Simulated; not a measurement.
# Relaxation around Rh on the Zn site in ZnO

Rh on the Zn site in ZnO, a crystal with space group P6₃mc: charge state +2, in a supercell of 72 atoms whose total spin moment was set to 1 μB. The atoms were relaxed with r²SCAN.

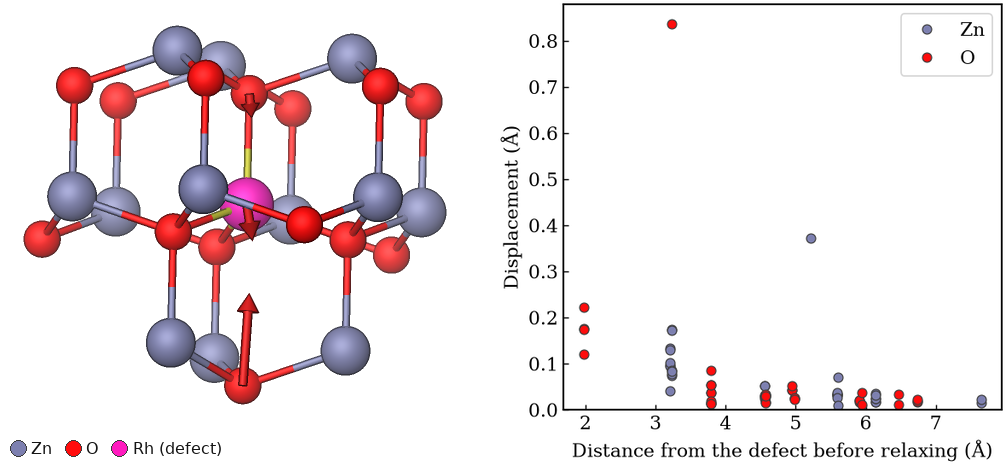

Left: the surroundings of the defect before relaxing, with arrows 2 times as long as the displacements. Right: how far each other atom moves.

The nearest neighbours of the Rh atom are four O. Some of them move toward it and others away: O from 1.97–1.98 Å to 1.92–2.08 Å. One O from farther out comes as near as that, 2.07 Å away. Rh itself leaves the site's centre by 0.34 Å. The largest displacement of another atom is 0.84 Å; beyond 4.9 Å, half the shortest distance between a defect and its periodic image, no atom moves by more than 0.38 Å.

Measured cost: 36 s on 1 × NVIDIA GB200 (shared by up to 2 runs) with 32 threads of Arm Neoverse V2, shared host (relaxation of atoms, r2SCAN, spin-polarised, Zn35RhO36, 72 atoms, charge +2, k-mesh 1×1×1, cutoff 500 eV).
